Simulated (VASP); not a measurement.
# C: density of states

Diamond (C), cubic, space group Fd3̄m (No. 227), with a = 3.563 Å. Calculated in VASP with the r²SCAN functional (14 × 14 × 14 k-points). The cell was relaxed with r²SCAN. Zero is the top of the valence band.

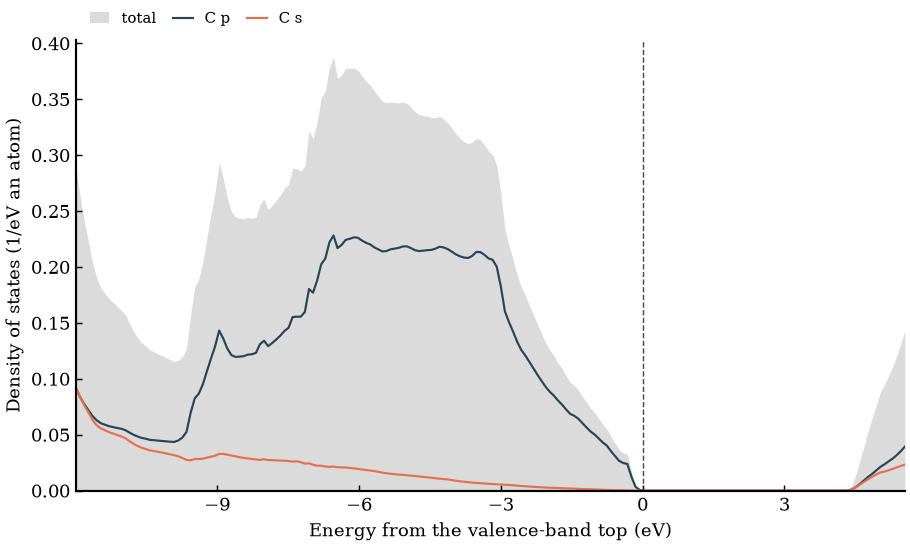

A gap of 4.33 eV parts the filled from the empty states on this mesh. r²SCAN as a rule gives too small a gap, so the measured one is probably larger. What lies between the atoms' spheres is in the total alone.

The run (VASP, SCF and DOS, r2SCAN, C, 2 atoms, k-mesh 14×14×14, cutoff 520 eV) took 34 s on 2 MPI ranks of Intel Xeon Platinum 8259CL at 2.50GHz (Skylake/Cascade Lake), shared host.
